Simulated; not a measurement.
# Relaxation around an As vacancy in KAs

An As vacancy in KAs, a crystal with space group P2₁2₁2₁: neutral, in a supercell of 47 atoms whose total spin moment was set to 1 μB. The atoms were relaxed with LDA.

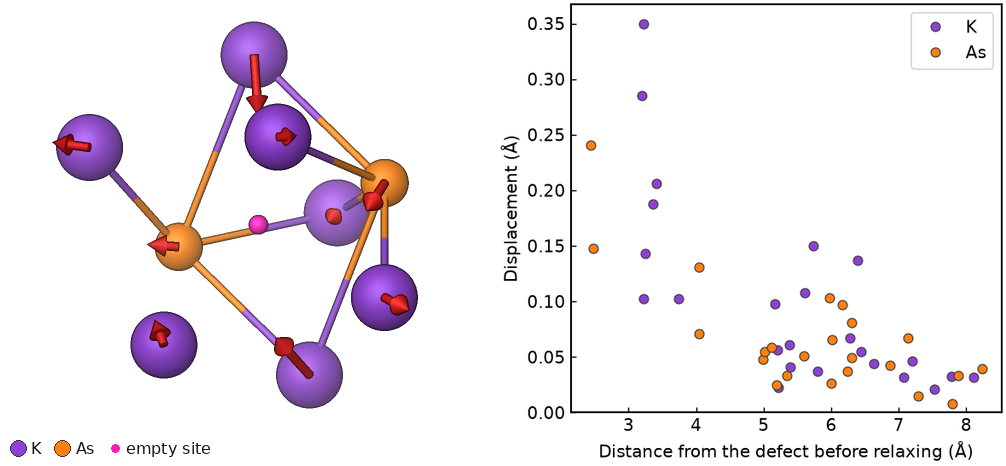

Left: the surroundings of the defect before relaxing, with arrows 4 times as long as the displacements. Right: how far each atom moves.

The nearest neighbours of the empty site are two As. Some of them move toward it and others away: As from 2.43–2.47 Å to 2.30–2.54 Å. Most of their motion is sideways. The largest displacement is 0.35 Å; beyond 4.5 Å, half the shortest distance between a defect and its periodic image, no atom moves by more than 0.16 Å.

Measured cost: 3.9 min on 4 threads of Arm Neoverse V2, shared host (relaxation of atoms, LDA, spin-polarised, K24As23, 47 atoms, k-mesh 1×1×1, cutoff 420 eV).
